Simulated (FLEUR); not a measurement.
# EuO: a list in the functional, part 4 of 4

Aim: see how far the moments and order energies of EuO move with the functional, and what each set costs.

FLEUR MaX-R8.1; several functionals, all with U = 6.7 eV, J = 0.7 eV on Eu f; all-electron FLAPW, Dirac cores, scalar-relativistic bands.

So far, largest spin moment in the muffin-tin sphere (μB): step 2 (rung 1 (LDA (VWN)), start ferro +, LDA LAPW, FLEUR) 6.94; step 8 (rung 4 (revPBE), start ferro +, revPBE LAPW, FLEUR) 6.96; step 9 (rung 4 (revPBE), start antiferro q=(0,1/2,1/2) +-, revPBE LAPW, FLEUR) 6.93; step 10 (rung 5 (Wu-Cohen GGA), start ferro +, Wu-Cohen LAPW, FLEUR) 6.95; step 11 (rung 5 (Wu-Cohen GGA), start antiferro q=(0,1/2,1/2) +-, Wu-Cohen LAPW, FLEUR) 6.92.

### 12. Set 6 (PW91), start ferro +

Level of this step: PW91 with U = 6.7 eV, J = 0.7 eV on Eu f; all-electron FLAPW, Dirac cores, scalar-relativistic bands (FLEUR).

The k list default-1 (kpts.xml, not shown) is a Γ-centred 8×8×8 mesh.

Input file inp.xml:

```
<?xml version="1.0" encoding="UTF-8" standalone="no"?>
<fleurInput fleurInputVersion="0.39">
   <comment>
      EuO
   </comment>
   <calculationSetup>
      <cutoffs Kmax="3.6" Gmax="10.8" GmaxXC="10.8" numbands="0"/>
      <scfLoop itmax="130" minDistance="0.0001" maxIterBroyd="15" imix="Anderson" alpha="0.05" precondParam="0.0" spinf="2.0" sdNocoIR="T"/>
      <coreElectrons ctail="T" frcor="F" kcrel="0" coretail_lmax="0"/>
      <xcFunctional name="pw91" relativisticCorrections="F"/>
      <magnetism jspins="2"/>
      <soc l_soc="F" theta="0.0" phi="0.0" spav="F"/>
      <expertModes spex="0" secvar="F"/>
      <geometryOptimization l_f="F" forcealpha="1.0" forcemix="BFGS" epsdisp="0.00001" epsforce="0.00001"/>
      <ldaU l_linMix="F" mixParam="0.05" spinf="1.0"/>
   </calculationSetup>
   <cell>
      <bzIntegration valenceElectrons="23.0" mode="hist" fermiSmearingEnergy="0.00110248">
         <kPointListSelection listName="default-1"/>
         <xi:include xmlns:xi="http://www.w3.org/2001/XInclude" href="kpts.xml"> </xi:include>
      </bzIntegration>
      <xi:include xmlns:xi="http://www.w3.org/2001/XInclude" href="sym.xml"> </xi:include>
      <bulkLattice scale="1.0">
         <bravaisMatrix>
            <row-1>    0.0000000000000000     4.8602811061649698     4.8602811061649698</row-1>
            <row-2>    4.8602811061649698     0.0000000000000000     4.8602811061649698</row-2>
            <row-3>    4.8602811061649698     4.8602811061649698     0.0000000000000000</row-3>
         </bravaisMatrix>
      </bulkLattice>
   </cell>
   <atomSpecies>
      <species name="Europium (7.000" element="Eu" atomicNumber="63">
         <mtSphere radius="2.8" gridPoints="925" logIncrement="0.014"/>
         <atomicCutoffs lmax="10" lnonsphr="8"/>
         <electronConfig flipSpins="F">
            <coreConfig>(1s1/2) (2s1/2) (2p1/2) (2p3/2) (3s1/2) (3p1/2) (3p3/2) (4s1/2) (3d3/2) (3d5/2) (4p1/2) (4p3/2) (4d3/2) (4d5/2)</coreConfig>
            <valenceConfig>(5s1/2) (5p1/2) (5p3/2) (6s1/2) (4f5/2) (4f7/2)</valenceConfig>
            <stateOccupation state="(4f5/2)" spinUp="3.0" spinDown="0.0"/>
            <stateOccupation state="(4f7/2)" spinUp="4.0" spinDown="0.0"/>
         </electronConfig>
         <energyParameters s="6" p="6" d="5" f="4"/>
         <ldaU l="3" U="6.7" J="0.7" l_amf="F"/>
         <lo type="SCLO" l="0" n="5" eDeriv="0"/>
         <lo type="SCLO" l="1" n="5" eDeriv="0"/>
      </species>
      <species name="Oxygen (O)" element="O" atomicNumber="8">
         <mtSphere radius="1.71" gridPoints="565" logIncrement="0.019"/>
         <atomicCutoffs lmax="6" lnonsphr="4"/>
         <electronConfig flipSpins="F">
            <coreConfig>(1s1/2)</coreConfig>
            <valenceConfig>(2s1/2) (2p1/2) (2p3/2)</valenceConfig>
            <stateOccupation state="(2p1/2)" spinUp="0.666667" spinDown="0.666667"/>
            <stateOccupation state="(2p3/2)" spinUp="1.333333" spinDown="1.333333"/>
         </electronConfig>
         <energyParameters s="2" p="2" d="3" f="4"/>
      </species>
   </atomSpecies>
   <atomGroups>
      <atomGroup species="Europium (7.000">
         <relPos label="                   1">.0000000000 .0000000000 .0000000000</relPos>
         <force calculate="T" relaxXYZ="TTT"/>
      </atomGroup>
      <atomGroup species="Oxygen (O)">
         <relPos label="                   2">1.000/2.000 1.000/2.000 1.000/2.000</relPos>
         <force calculate="T" relaxXYZ="TTT"/>
      </atomGroup>
   </atomGroups>
   <output dos="F" band="F" slice="F">
      <bandDOS minEnergy="-.5*Htr" maxEnergy="0.5*Htr" sigma="0.015" storeEVData="T"/>
      <plotting iplot="0" polar="F">
         <plot TwoD="T" vec1="  1.0  0.0  0.0" vec2="  0.0  1.0  0.0" vec3="  0.0  0.0  1.0" zero="  0.0  0.0  0.0" file="plot"/>
      </plotting>
      <moessbauerParams electricFieldGradient="F" isomerShift="F" coreHyperfine="F" valenceHyperfine="F"/>
   </output>
</fleurInput>
```

Input file crystal.txt:

```
EuO
&input film=F cartesian=F /
0.00000000000  2.57195000000  2.57195000000
2.57195000000  0.00000000000  2.57195000000
2.57195000000  2.57195000000  0.00000000000
1.8897261246
1.0 1.0 1.0

2
63 0.00000000000  0.00000000000  0.00000000000 : 7.000
8 0.50000000000  0.50000000000  0.50000000000

&kpt div1=8 div2=8 div3=8 gamma=T /
```

Launch:

```sh
> OMP_NUM_THREADS=1 inpgen -f crystal.txt > inpgen.log  # inp.xml is then edited as shown
> OMP_NUM_THREADS=1 mpirun -n 2 fleur_MPI > fleur.log
```

Log:

```text
[banner, memory and clock lines left out]
Welcome to FLEUR        (www.flapw.de)
      MaX-Release 8.1          (www.max-centre.eu)

 ========== k-point set info ==========
 Selected k-point list: default-1
 k-point list type: mesh
 0 x 0 x 0
 Number of k points: 30

 [... set-up left out ...]
 no density matrix found ... skipping LDA+U
 Reset of history
 Iteration:     1   Distance:      51.42215344 me/bohr^3
 Iteration:     2   Distance:      15.88033688 me/bohr^3
 Iteration:     3   Distance:      13.29454924 me/bohr^3
 Iteration:     4   Distance:      21.65942208 me/bohr^3
[...]
[... left out ...]
            <freeEnergy value="-10929.1820963464"/>
            <extrapolationTo0K value="-10929.1820961585"/>
         </totalEnergy>
         [... left out ...]
         <ldaUDensityMatrixConvergence>
            <distance spin="1" distance="0.000001"/>
            <distance spin="2" distance="0.000000"/>
         </ldaUDensityMatrixConvergence>
         <densityConvergence units="me/bohr^3">
            <chargeDensity spin="1" distance="0.0000477518"/>
            <chargeDensity spin="2" distance="0.0000476007"/>
            <overallChargeDensity distance="0.0000487837"/>
            <spinDensity distance="0.0000819284"/>
         </densityConvergence>
      </iteration>
```

Wall time 17 s (2 MPI ranks of Intel Xeon Platinum 8488C (Sapphire Rapids), shared host); peak memory 0.16 GiB.

Numbers from this step:

| Property | Result |
| --- | --- |
| free energy | -297398.1954 eV |
| program's band gap on this mesh (in a metal only a level spacing) | 0.3233 eV |
| magnetization | 7 μB |
| final state | ferromagnetic, with opposed induced moments |
| largest moment | 6.952 μB |

The largest moment is that of set 5, at 0.93 times its CPU time.

### 13. Set 6 (PW91), start antiferro q=(0,1/2,1/2) +-

The k list default-1 (kpts.xml, not shown) is a Γ-centred 8×4×8 mesh.

Edit inp.xml of step 12 so:

```diff
@@ -17,3 +17,3 @@
    <cell>
-      <bzIntegration valenceElectrons="23.0" mode="hist" fermiSmearingEnergy="0.00110248">
+      <bzIntegration valenceElectrons="46.0" mode="hist" fermiSmearingEnergy="0.00110248">
          <kPointListSelection listName="default-1"/>
@@ -25,4 +25,4 @@
             <row-1>    0.0000000000000000     4.8602811061649698     4.8602811061649698</row-1>
-            <row-2>    4.8602811061649698     0.0000000000000000     4.8602811061649698</row-2>
-            <row-3>    4.8602811061649698     4.8602811061649698     0.0000000000000000</row-3>
+            <row-2>    9.7205622123299396     0.0000000000000000     9.7205622123299396</row-2>
+            <row-3>    9.7205622123299396     4.8602811061649698     4.8602811061649698</row-3>
          </bravaisMatrix>
@@ -39,2 +39,16 @@
             <stateOccupation state="(4f7/2)" spinUp="4.0" spinDown="0.0"/>
+         </electronConfig>
+         <energyParameters s="6" p="6" d="5" f="4"/>
+         <ldaU l="3" U="6.7" J="0.7" l_amf="F"/>
+         <lo type="SCLO" l="0" n="5" eDeriv="0"/>
+         <lo type="SCLO" l="1" n="5" eDeriv="0"/>
+      </species>
+      <species name="Europium (-7.000" element="Eu" atomicNumber="63">
+         <mtSphere radius="2.8" gridPoints="925" logIncrement="0.014"/>
+         <atomicCutoffs lmax="10" lnonsphr="8"/>
+         <electronConfig flipSpins="F">
+            <coreConfig>(1s1/2) (2s1/2) (2p1/2) (2p3/2) (3s1/2) (3p1/2) (3p3/2) (4s1/2) (3d3/2) (3d5/2) (4p1/2) (4p3/2) (4d3/2) (4d5/2)</coreConfig>
+            <valenceConfig>(5s1/2) (5p1/2) (5p3/2) (6s1/2) (4f5/2) (4f7/2)</valenceConfig>
+            <stateOccupation state="(4f5/2)" spinUp="0.0" spinDown="3.0"/>
+            <stateOccupation state="(4f7/2)" spinUp="0.0" spinDown="4.0"/>
          </electronConfig>
@@ -62,4 +76,12 @@
       </atomGroup>
+      <atomGroup species="Europium (-7.000">
+         <relPos label="                   2">.0000000000 1.000/2.000 .0000000000</relPos>
+         <force calculate="T" relaxXYZ="TTT"/>
+      </atomGroup>
       <atomGroup species="Oxygen (O)">
-         <relPos label="                   2">1.000/2.000 1.000/2.000 1.000/2.000</relPos>
+         <relPos label="                   3">1.000/2.000 .0000000000 1.000/2.000</relPos>
+         <force calculate="T" relaxXYZ="TTT"/>
+      </atomGroup>
+      <atomGroup species="Oxygen (O)">
+         <relPos label="                   4">1.000/2.000 1.000/2.000 1.000/2.000</relPos>
          <force calculate="T" relaxXYZ="TTT"/>
```

Input file crystal.txt:

```
EuO
&input film=F cartesian=F /
0.00000000000  2.57195000000  2.57195000000
5.14390000000  0.00000000000  5.14390000000
5.14390000000  2.57195000000  2.57195000000
1.8897261246
1.0 1.0 1.0

4
63 0.00000000000  0.00000000000  0.00000000000 : 7.000
63 0.00000000000  0.50000000000  0.00000000000 : -7.000
8 0.50000000000  0.00000000000  0.50000000000
8 0.50000000000  0.50000000000  0.50000000000

&kpt div1=8 div2=4 div3=8 gamma=T /
```

Log:

```text
[banner, memory and clock lines left out]
Welcome to FLEUR        (www.flapw.de)
      MaX-Release 8.1          (www.max-centre.eu)

 ========== k-point set info ==========
 Selected k-point list: default-1
 k-point list type: mesh
 8 x 4 x 8
 Number of k points: 78

 [... set-up left out ...]
 no density matrix found ... skipping LDA+U
 Reset of history
 Iteration:     1   Distance:      53.39139399 me/bohr^3
 Iteration:     2   Distance:      18.13426632 me/bohr^3
 Iteration:     3   Distance:      14.06099285 me/bohr^3
 Iteration:     4   Distance:      11.35275224 me/bohr^3
[...]
[... left out ...]
            <freeEnergy value="-21858.3626334263"/>
            <extrapolationTo0K value="-21858.3626334263"/>
         </totalEnergy>
         [... left out ...]
         <ldaUDensityMatrixConvergence>
            <distance spin="1" distance="0.000001"/>
            <distance spin="2" distance="0.000001"/>
         </ldaUDensityMatrixConvergence>
         <densityConvergence units="me/bohr^3">
            <chargeDensity spin="1" distance="0.0000370819"/>
            <chargeDensity spin="2" distance="0.0000370818"/>
            <overallChargeDensity distance="0.0000495776"/>
            <spinDensity distance="0.0000551571"/>
         </densityConvergence>
      </iteration>
```

Wall time 2 min (2 MPI ranks); peak memory 0.3 GiB; 4.1 min of CPU time.

This step gave:

```
free energy                                                       : -594796.3483 eV
program's band gap on this mesh (in a metal only a level spacing) : 0.7694 eV
magnetization                                                     : 0 μB
final state                                                       : antiferromagnetic
largest moment                                                    : 6.923 μB
```

This start lies +21.2 meV a seeded atom from the first, a change of -1.9 meV since set 5; its largest moment is 6.92 μB.

### 14. Side by side

List, by row:

```
set    functional  state from the first start  state from the second start  second less first (meV a seeded atom)  moment, first (μB)  moment, second (μB)  CPU time (s), all starts
   1     LDA (VWN)               ferromagnetic            antiferromagnetic                                  22.04               6.944                6.912                     275.9
   2           PBE               ferromagnetic            antiferromagnetic                                   21.8               6.952                6.923                     298.2
   3        PBEsol               ferromagnetic            antiferromagnetic                                  24.64               6.948                6.917                     286.4
   4        revPBE               ferromagnetic            antiferromagnetic                                  22.44               6.956                6.928                     297.7
   5  Wu-Cohen GGA               ferromagnetic            antiferromagnetic                                  23.11               6.947                6.916                       287
   6          PW91               ferromagnetic            antiferromagnetic                                  21.21               6.952                6.923                       278
```

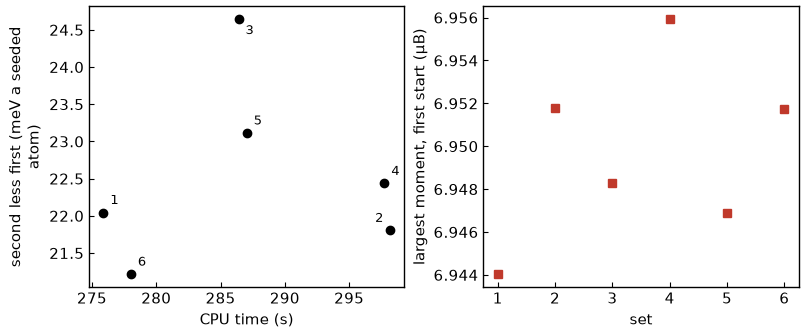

Result against cost, sets numbered as in the table, and the moment by set.

### 15. Results

```yaml
range_of_the_moment_in_the_table_first_start: 6.94 to 6.96 μB
range_of_cpu_time: 4.6 min to 5 min
range_of_the_energy_difference: 21.2 to 24.6 meV a seeded atom
```

**Reading.** For the first start the functionals, all with the same U, give moments from 6.94 to 6.96 μB and energy differences from 21.2 to 24.6 meV a seeded atom, so the choice is one of physics, not of convergence; all use the same cell, so differences in their own lattice constants don't enter. The first start ends lower on every set. Differences are of free energies, so a wide smearing enters them. The f shell is half filled, so the spin-only picture is fair.

[Logs and program files are shortened in this print: banners, set-up blocks, solver, clock and traceback lines can be left out without a mark of their own.]

[Logs are printed without paths, hosts, clocks, repeated set-up lines and the standing remarks that a program may print on its own settings, such as how far it seeks lower states.]

[Hosts, paths, dates, database ids (printed as entryN), source tags and the programs' standing remarks are cut or masked in the printed files.]

[Where a cell is said to come from a database of computed structures, the database is the Materials Project.]
